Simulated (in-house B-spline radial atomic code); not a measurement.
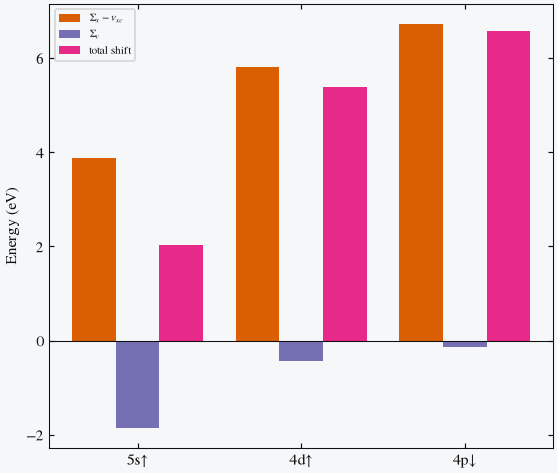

Parts of the G₀W₀ correction to each level for Tc⁺ ([Kr] 4d⁵ 5s). All-electron spherical atom, non-relativistic, Slater potential start, no spin-orbit coupling, Breit or QED terms; computed with a B-spline radial code. The quasi-particle equation is solved at full frequency; levels of low quasi-particle weight Z are left out.

How does G₀W₀ correct the levels?

G₀W₀ moves the highest occupied level, 5s↑, from −16.22 to −14.19 eV (renormalisation factor Z = 0.92); the semi-empirical removal energy is 15.26 eV, so the error is −1.07 eV.

```
Level  Mean field (eV)  Σx − vxc (eV)  Σc (eV)     Z  G₀W₀ (eV)
  5s↑           −16.22           3.88    −1.85  0.92     −14.19
  4d↑           −23.29           5.82    −0.43  0.93     −17.90
  4p↓           −57.42           6.73    −0.14  0.91     −50.84
```

Limits of the model: empty minority-spin level lies below the highest occupied level: each spin potential is zero at infinity, spin occupations fixed; relativity, absent here, matters against the tabulated value.

The run behind this took 14 s on one thread of Intel Xeon Platinum 8488C (Sapphire Rapids). The host was shared with other jobs, which can slow a run.
